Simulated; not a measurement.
# Single-point calculation of Ti$_{3}$O$_{2}$ (part 1 of 2)

Ti$_{3}$O$_{2}$ (R-3c, 10 atoms in the cell), computed with DFT r2SCAN, scalar-relativistic, plane waves, PAW, spin-polarised.

The structure derives from a Materials Project entry. It belongs to a series of runs on one base structure; here: structure listed in a database for this formula (R-3c, No. 167).

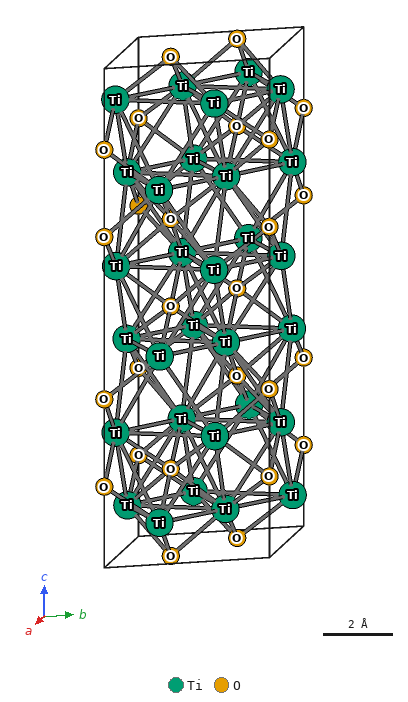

Fig. 1: The input geometry (ball-and-stick view of the cell 3 times as large as that of the calculation, set on its symmetry axes, seen slightly off an axis).

### Input file
```yaml
crystal:
  lattice:
    - [2.5510662879, 1.4728588081, 4.9537952125]
    - [-2.5510662879, 1.4728588081, 4.9537952125]
    - [0.0, -2.9457176161, 4.9537952125]
  atoms:
    - { symbol: Ti, position: [0.91919994, 0.58080006, 0.25], spin: 1.0 }
    - { symbol: Ti, position: [0.58080006, 0.25, 0.91919994], spin: 1.0 }
    - { symbol: Ti, position: [0.25, 0.91919994, 0.58080006], spin: 1.0 }
    - { symbol: Ti, position: [0.75, 0.08080006, 0.41919994], spin: 1.0 }
    - { symbol: Ti, position: [0.41919994, 0.75, 0.08080006], spin: 1.0 }
    - { symbol: Ti, position: [0.08080006, 0.41919994, 0.75], spin: 1.0 }
    - { symbol: O, position: [0.83746095, 0.83746095, 0.83746095] }
    - { symbol: O, position: [0.66253905, 0.66253905, 0.66253905] }
    - { symbol: O, position: [0.33746095, 0.33746095, 0.33746095] }
    - { symbol: O, position: [0.16253905, 0.16253905, 0.16253905] }
basis:
  ecutwfc: 500
kpoints:
  mp_grid: { grid: [6, 6, 6] }
hamiltonian:
  xc: r2scan
scf:
  occupations: { method: gaussian, width: 0.1 }
  lower_state_search: "off"
output:
  forces: true
  stress: true
  eigenvalues: true
  populations: true
magnetization:
  spin_polarized: true
```

Hardware: 4 threads of Arm Neoverse V1, 24 GiB of memory available, shared host.

Run as:
```bash
dft run input.yaml --threads 4 --pin off --max-ram 8192MiB --backend cpu --events-out ev --progress --plain --runs-dir out
```

### The program's output
```
Engine: dft, aarch64-unknown-linux-gnu
Pseudopotentials: kind: paw
Pseudopotential: Ti, paw, valence charge 12, recommended cutoff 500 eV (meta_gga), Ti.paw
Pseudopotential: O, paw, valence charge 6, recommended cutoff 500 eV (meta_gga), O.paw
Functional definition: r2SCAN
  parameter k0 = 0.174
  parameter k1 = 0.065
  parameter a1 = 4.9479
  exchange = r2scan_x(k0 = k0, k1 = k1, a1 = a1)
  correlation = r2scan_c
Crystal: 10 atoms, lattice volume = 111.679 Å³
Basis set: ecut = 500 eV, 2845 PW (Γ), exchange–correlation on 180×180×180 points (64 copies of the dense FFT grid, shifted against one another)
Bands: 62, of which v1, the nominal top of the filled ones, is band 48 counted from 1 (47 counted from 0)
Symmetry: 12 space group operations
Space group: R-3c (ITA 167), of the structure as read, at distance tolerance 4.8e-5 Å
Magnetic group: BNS 167.103 (UNI 1333), of the structure as read, at distance tolerance 4.8e-5 Å
k-points: 32 of 216
Non-local potential: Ti, projectors of the file, l = 0: 3, l = 1: 2, l = 2: 3, l = 3: 1
Non-local potential: O, projectors of the file, l = 0: 2, l = 1: 2, l = 2: 1
PAW form: soft (Blöchl's): semilocal exchange-correlation on the pseudo side does not see the compensation charge
PAW frozen core: Ti, regenerated for the run's functional (the file was generated under x = pbe(κ = 0.804, μ = 0.2195149727645171), c = pbe(β = 0.06672455060314922))
PAW frozen core: O, regenerated for the run's functional (the file was generated under x = pbe(κ = 0.804, μ = 0.2195149727645171), c = pbe(β = 0.06672455060314922))
PAW one-centre angular grid: Ti, 590 points (default); XC on 160 Gauss nodes
PAW one-centre angular grid: O, 302 points (default); XC on 160 Gauss nodes
Initial density: superposition of atomic densities (chi_scale 0.1, normalization cell, long waves kept (reshape's long-wave potential 0.01 eV rms))
Starting moments: Σ|m| = 6 μB on 6 of 10 sites
Initial wavefunctions: pseudopotential atomic-orbital guess
Functional: x = r2scan, c = r2scan; τ floored in thin density (d = 2e-4 eV/Å³)
SCF iter   1: F=-17304.494404 eV  HF=-17312.753934 eV  |F-HF|=8.26e0  |Δ(HF+E_count)|=         —  Δρ=7.25e-2 (↑6.28e-2 ↓7.25e-2)  dr2=1.19e1  dr2_τ=1.36e-1  dr2_m=2.17e0  M=1.792 μB ∫|m|=2.186 μB  β_m=0.30  ethr=3.10e-3  ⟨swp⟩=4.4  Hψ=15039  notcnv=0
preconditioner: auto → Kerker (q_TF=auto, 2.660 Å⁻¹)  [metal: Δε(μ)=0.002 eV  Ē_g=8.999 eV  σ=0.100 eV  W_gap=0.01  n_scr=34 (ndim 8)  ℏωp=24.3 eV  f_vac=0.000  D(μ)=6.49/eV (n_scr^D=58)]
spin=Collinear: Kerker preconditioning applied to the charge; magnetization (m = ρ↑ − ρ↓) channel mixes plain (no charge-response kernel on spin).
SCF iter   2: F=-17311.189710 eV  HF=-17312.052247 eV  |F-HF|=8.63e-1  |Δ(HF+E_count)|=   7.02e-1  Δρ=4.38e-2 (↑4.24e-2 ↓4.38e-2)  dr2=2.83e0  dr2_τ=6.11e-2  dr2_m=1.45e0  M=1.265 μB ∫|m|=1.617 μB  β_m=0.30  ethr=3.10e-3  ⟨swp⟩=2.1  Hψ=6789  notcnv=0  defer=458  κ⁻¹=1.0e0(r=1)
SCF iter   3: F=-17312.402664 eV  HF=-17312.314317 eV  |F-HF|=8.83e-2  |Δ(HF+E_count)|=   2.62e-1  Δρ=3.40e-2 (↑3.40e-2 ↓3.11e-2)  dr2=1.01e0  dr2_τ=2.55e-2  dr2_m=9.46e-1  M=0.857 μB ∫|m|=1.170 μB  β_m=0.30  ethr=2.95e-3  ⟨swp⟩=2.0  Hψ=5467  notcnv=0  defer=458  κ⁻¹=8.7e-3(r=2)
SCF iter   4: F=-17312.715430 eV  HF=-17312.492966 eV  |F-HF|=2.22e-1  |Δ(HF+E_count)|=   1.79e-1  Δρ=2.53e-2 (↑2.34e-2 ↓2.53e-2)  dr2=1.08e-1  dr2_τ=1.41e-2  dr2_m=5.60e-1  M=0.655 μB ∫|m|=0.915 μB  β_m=0.30  ethr=1.06e-3  ⟨swp⟩=2.8  Hψ=7265  notcnv=0  defer=482  κ⁻¹=3.0e-4(r=3)
SCF iter   5: F=-17312.786268 eV  HF=-17312.638787 eV  |F-HF|=1.47e-1  |Δ(HF+E_count)|=   1.46e-1  Δρ=1.92e-2 (↑1.75e-2 ↓1.92e-2)  dr2=2.03e-2  dr2_τ=6.39e-3  dr2_m=3.39e-1  M=0.496 μB ∫|m|=0.725 μB  β_m=0.30  ethr=1.13e-4  ⟨swp⟩=2.5  Hψ=6396  notcnv=0  defer=482  κ⁻¹=2.6e-4(r=4)
SCF iter   6: F=-17312.809894 eV  HF=-17312.722754 eV  |F-HF|=8.71e-2  |Δ(HF+E_count)|=   8.40e-2  Δρ=1.46e-2 (↑1.41e-2 ↓1.46e-2)  dr2=7.32e-3  dr2_τ=3.36e-3  dr2_m=2.08e-1  M=0.367 μB ∫|m|=0.565 μB  β_m=0.30  ethr=2.11e-5  ⟨swp⟩=2.0  Hψ=6185  notcnv=0  defer=480  κ⁻¹=5.4e-5(r=5)
SCF iter   7: F=-17312.826073 eV  HF=-17312.771990 eV  |F-HF|=5.41e-2  |Δ(HF+E_count)|=   4.92e-2  Δρ=1.14e-2 (↑1.14e-2 ↓1.08e-2)  dr2=7.04e-4  dr2_τ=1.99e-3  dr2_m=1.27e-1  M=0.273 μB ∫|m|=0.443 μB  β_m=0.38  ethr=7.62e-6  ⟨swp⟩=2.3  Hψ=6065  notcnv=0  defer=480
Mixer restart at iter 7: flushing history
spin-set hold released at iteration 7 (site moments contracting): the magnetisation degrees of freedom join the quasi-Newton model from the next iteration; the mixer history was flushed
SCF iter   8: F=-17312.834269 eV  HF=-17312.805292 eV  |F-HF|=2.90e-2  |Δ(HF+E_count)|=   3.33e-2  Δρ=7.98e-3 (↑7.98e-3 ↓7.64e-3)  dr2=3.40e-4  dr2_τ=9.62e-4  dr2_m=6.24e-2  M=0.198 μB ∫|m|=0.340 μB  β_m=0.30  ethr=7.33e-7  ⟨swp⟩=2.5  Hψ=7199  notcnv=0  defer=480  κ⁻¹=1.0e0(r=1)
SCF iter   9: F=-17312.844343 eV  HF=-17312.840022 eV  |F-HF|=4.32e-3  |Δ(HF+E_count)|=   3.47e-2  Δρ=8.66e-4 (↑8.25e-4 ↓8.66e-4)  dr2=1.10e-4  dr2_τ=1.81e-5  dr2_m=7.04e-4  M=0.040 μB ∫|m|=0.106 μB  β_m=0.30  ethr=3.54e-7  ⟨swp⟩=3.0  Hψ=8653  notcnv=0  defer=474  κ⁻¹=8.9e-4(r=2)
SCF iter  10: F=-17312.844803 eV  HF=-17312.843072 eV  |F-HF|=1.73e-3  |Δ(HF+E_count)|=   3.05e-3  Δρ=6.70e-4 (↑6.70e-4 ↓6.46e-4)  dr2=3.72e-5  dr2_τ=9.07e-6  dr2_m=4.34e-4  M=0.029 μB ∫|m|=0.080 μB  β_m=0.34  ethr=1.14e-7  ⟨swp⟩=2.1  Hψ=7307  notcnv=0  defer=474  κ⁻¹=6.5e-4(r=3)
SCF iter  11: F=-17312.845382 eV  HF=-17312.845295 eV  |F-HF|=8.69e-5  |Δ(HF+E_count)|=   2.22e-3  Δρ=2.24e-4 (↑2.24e-4 ↓1.67e-4)  dr2=1.78e-5  dr2_τ=1.15e-6  dr2_m=3.57e-5  M=-0.001 μB ∫|m|=0.015 μB  β_m=1.20  ethr=3.87e-8  ⟨swp⟩=3.1  Hψ=7816  notcnv=0  defer=474  κ⁻¹=1.2e-4(r=4)
SCF iter  12: F=-17312.845411 eV  HF=-17312.845289 eV  |F-HF|=1.22e-4  |Δ(HF+E_count)|=   6.38e-6  Δρ=4.37e-5 (↑2.89e-5 ↓4.37e-5)  dr2=2.54e-6  dr2_τ=7.55e-8  dr2_m=6.28e-7  M=-0.005 μB ∫|m|=0.008 μB  β_m=1.20  ethr=1.85e-8  ⟨swp⟩=3.0  Hψ=7451  notcnv=0  defer=474  κ⁻¹=3.6e-5(r=5)
SCF iter  13: F=-17312.845415 eV  HF=-17312.845358 eV  |F-HF|=5.72e-5  |Δ(HF+E_count)|=   6.92e-5  Δρ=2.60e-5 (↑2.05e-5 ↓2.60e-5)  dr2=1.08e-6  dr2_τ=2.26e-8  dr2_m=2.70e-7  M=-0.003 μB ∫|m|=0.006 μB  β_m=0.35  ethr=2.64e-9  ⟨swp⟩=2.0  Hψ=6538  notcnv=0  defer=474  κ⁻¹=5.3e-6(r=6)
SCF iter  14: F=-17312.845419 eV  HF=-17312.845414 eV  |F-HF|=5.69e-6  |Δ(HF+E_count)|=   5.58e-5  Δρ=1.19e-5 (↑1.17e-5 ↓1.19e-5)  dr2=3.12e-7  dr2_τ=4.60e-9  dr2_m=1.02e-7  M=-0.001 μB ∫|m|=0.003 μB  β_m=0.48  ethr=1.12e-9  ⟨swp⟩=2.9  Hψ=6863  notcnv=0  defer=474  κ⁻¹=3.7e-7(r=7)
SCF iter  15: F=-17312.845420 eV  HF=-17312.845420 eV  |F-HF|=1.05e-7  |Δ(HF+E_count)|=   6.18e-6  Δρ=7.16e-6 (↑6.15e-6 ↓7.16e-6)  dr2=1.23e-7  dr2_τ=9.19e-10  dr2_m=3.04e-8  M=0.000 μB ∫|m|=0.001 μB  β_m=1.20  ethr=1.04e-10  ⟨swp⟩=12.5  Hψ=17939  notcnv=0  κ⁻¹=1.9e-7(r=8)
SCF iter  16: F=-17312.845420 eV  HF=-17312.845418 eV  |F-HF|=1.79e-6  |Δ(HF+E_count)|=   1.70e-6  Δρ=3.38e-6 (↑3.38e-6 ↓3.01e-6)  dr2=1.33e-8  dr2_τ=5.32e-10  dr2_m=5.89e-9  M=0.001 μB ∫|m|=0.001 μB  β_m=0.98  ethr=1.04e-10  ⟨swp⟩=5.9  Hψ=14179  notcnv=0  κ⁻¹=1.1e-7(r=8)
SCF iter  17: F=-17312.845420 eV  HF=-17312.845419 eV  |F-HF|=8.15e-7  |Δ(HF+E_count)|=   1.04e-6  Δρ=2.08e-6 (↑2.08e-6 ↓2.02e-6)  dr2=2.36e-9  dr2_τ=1.91e-10  dr2_m=3.04e-9  M=0.000 μB ∫|m|=0.001 μB  β_m=0.48  ethr=1.39e-11  ⟨swp⟩=4.0  Hψ=10597  notcnv=0  κ⁻¹=3.6e-6(r=8)
iter 18 did not close the SCF: its close was put off for a magnetic moment that had not settled (scf_convergence_deferred on its scf_iter line)
SCF iter  18: F=-17312.845420 eV  HF=-17312.845420 eV  |F-HF|=9.70e-8  |Δ(HF+E_count)|=   7.69e-7  Δρ=9.75e-7 (↑9.75e-7 ↓8.02e-7)  dr2=2.85e-10  dr2_τ=3.43e-11  dr2_m=6.58e-10  M=0.000 μB ∫|m|=0.000 μB  β_m=0.30  ethr=2.45e-12  ⟨swp⟩=4.8  Hψ=12536  notcnv=0  κ⁻¹=5.9e-7(r=8)
iter 19 did not close the SCF: its close was put off for a magnetic moment that had not settled (scf_convergence_deferred on its scf_iter line)
SCF iter  19: F=-17312.845420 eV  HF=-17312.845420 eV  |F-HF|=9.72e-9  |Δ(HF+E_count)|=   9.45e-8  Δρ=4.67e-7 (↑4.67e-7 ↓4.22e-7)  dr2=5.55e-11  dr2_τ=8.37e-12  dr2_m=1.77e-10  M=0.000 μB ∫|m|=0.000 μB  β_m=0.47  ethr=1.00e-12  ⟨swp⟩=1.2  Hψ=11555  notcnv=0  κ⁻¹=1.2e-6(r=8)
SCF iter  20: F=-17312.845420 eV  HF=-17312.845420 eV  |F-HF|=3.24e-10  |Δ(HF+E_count)|=   1.05e-8  Δρ=1.83e-7 (↑1.82e-7 ↓1.83e-7)  dr2=8.77e-12  dr2_τ=1.38e-12  dr2_m=3.18e-11  M=-0.000 μB ∫|m|=0.000 μB  ethr=1.00e-12  ⟨swp⟩=1.1  Hψ=11024  notcnv=0
WARN: the starting moments were not kept: the SCF closed with an absolute magnetisation of 1.7e-5 μB, where they sum to 6 μB in size (6 sites). That is at most 0.1 of that sum. Measured as dr2_m measures the in/out step, that magnetisation stands 1.2e-11 eV from none, at or under the dr2_threshold of 1.0e-7 eV: it is no larger than a step whose dr2_m would equal this threshold. The system may hold no moment; this SCF shows only that its start led to no more than that. To try another start: raise the starting moments (crystal.atoms[].spin, magnetization.per_species, magnetization.initial_magnetization, or on a non-collinear deck that types none of these the spinor_matrix: blocks that start its atoms; where the total moment is fixed, keep their sum and leave initial_magnetization as it is; typed ones take the place of any that the run laid by itself, positive ones on a crystal's lanthanoids without a Hubbard term where scf.initial_density.shell_occupations: [] is typed) or, if the notice of its spin-set hold's release reads "site moments contracting" or "site moments show no strong build", lengthen the hold (scf.mixing.spin_hold: { on: { confirm: 4 } }). Each may lead to a state that holds a moment. A second SCF, from the converged charge density, with the starting moments and any scf.initial_density.shell_occupations laid on it anew, would have followed, and was not run: the deck does not ask for one (magnetization.retry_lost_moments is false, the default). To let it run, set magnetization.retry_lost_moments: true and run the deck again, where that key's refused combinations let it; where memory then withholds it, that run's warning says so.
SCF 1 converged in 20 iterations: F = -17312.845420 eV  dr2 = 8.77e-12
  greatest PAW one-centre occupation: 1.003 electrons in one spin orbital (limit 2), on the Ti atom at site 3 (counted from 0), in its partial waves of l = 1
```

The r2SCAN single point behind this (10 atoms in its input) took 37 s of wall time on 4 threads of Arm Neoverse V1. The machine was shared, so the time is rough. The program was a development build.
